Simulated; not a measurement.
K2F2 (charge +1): single-point calculation

K2F2 ((KF)2 ring), charge +1, multiplicity 2, computed with UKS PBE0-D4/def2-TZVP.

The geometry comes from this level: r2SCAN-D4/def2-TZVP.

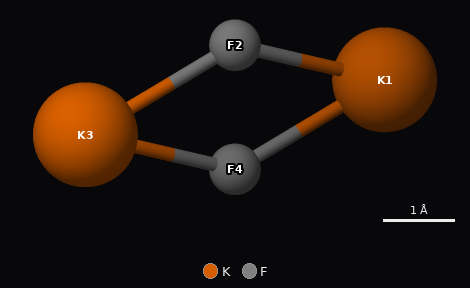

The structure as given in the input (ball-and-stick view, seen at a tilt; atoms are numbered from 1 in the order of the input). Sticks mark near contacts. Bond lengths as drawn: F–K 2.51 Å.

Results in brief

| quantity | value |
| --- | --- |
| outcome | converged |
| total energy | −38067.9623 eV |
| mean-field energy | −38067.9248 eV |
| dispersion energy | −0.0375 eV |
| ⟨S²⟩ | 0.756 |
| SCF solution under orbital rotations | stable |
| HOMO (either spin) | −13.33 eV |
| LUMO (either spin) | −7.96 eV |
| hardware | 4 threads of Arm Neoverse V2, 23 GiB of memory available, shared host |
| wall time | 2.3 s (CPU time 8.6 s) |
| peak memory | 0.37 GiB |

The input
```yaml
crystal:
  periodic: [false, false, false]
  atoms:
    - {symbol: K, position_ang: [-1.444759, -0.988337, 1.497336]}
    - {symbol: F, position_ang: [0.479868, 0.434509, 0.749822]}
    - {symbol: K, position_ang: [1.444734, 0.988370, -1.497339]}
    - {symbol: F, position_ang: [-0.479843, -0.434542, -0.749819]}
basis:
  gaussian: {orbitals: def2-TZVP, initial_orbitals: start.molden}
total_charge: 1
magnetization: {spin_polarized: true, initial_magnetization: 1}
hamiltonian: {xc: pbe0, dispersion: d4}
scf: {omitted_lower_state_checks: [starts]}
output: {orbitals: {seedname: orbitals}}
```

Launched with:
```bash
dft run in.yaml --threads 4 --pin off --events-out ev --progress --plain --max-ram 3916MiB
```

Log
```
Functional definition: PBE0
  name "PBE0"
  cite "Adamo & Barone, J. Chem. Phys. 110, 6158 (1999) doi:10.1063/1.478522"
  cite "Perdew, Burke & Ernzerhof, Phys. Rev. Lett. 77, 3865 (1996) doi:10.1103/PhysRevLett.77.3865"
  parent pbe
  parameter a = 0.25
  parameter kappa = 0.804
  parameter beta = 0.06672455060314922
  exchange = (1 - a)*pbe_x(kappa = kappa, mu = beta*pi^2/3) + a*exact_x
  correlation = pbe_c(beta = beta)
these checks for a lower state are left out or cut short: starts
1020 factors; their error is unknown
mean field evaluation 1: about -38067.7044 eV, gradient 3.5e0 eV
mean field evaluation 2: about -38067.7219 eV, gradient 2.1e-2 eV
mean field evaluation 4: about -38067.9247 eV, gradient 3.4e-5 eV
mean field evaluation 8: about -38067.9247 eV, gradient 5.7e-6 eV
mean field -38067.92471785 eV, -1398.9704300149 hartree, gradient 5.7e-6 eV, S^2 0.756454; 0 other end points of the search recorded, 0 dependent functions left out
reference -38067.92477410 eV, -1398.9704320821 hartree; 28, 27 occupied and 100, 101 virtual orbitals, 1020 factors
Total energy: -38067.96227113 eV, -1398.9718100726 hartree
Checks for a lower state left out: starts
```

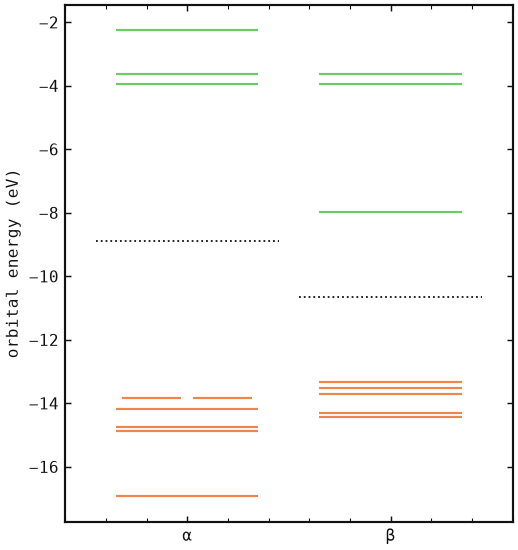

Orbital energies near the frontier for α and β spins; the dotted line parts filled from empty levels, and levels within 0.02 eV of each other stand side by side. α: highest filled −13.82 eV, lowest empty −3.96 eV, 9.86 eV apart; β: highest filled −13.33 eV, lowest empty −7.96 eV, 5.37 eV apart.
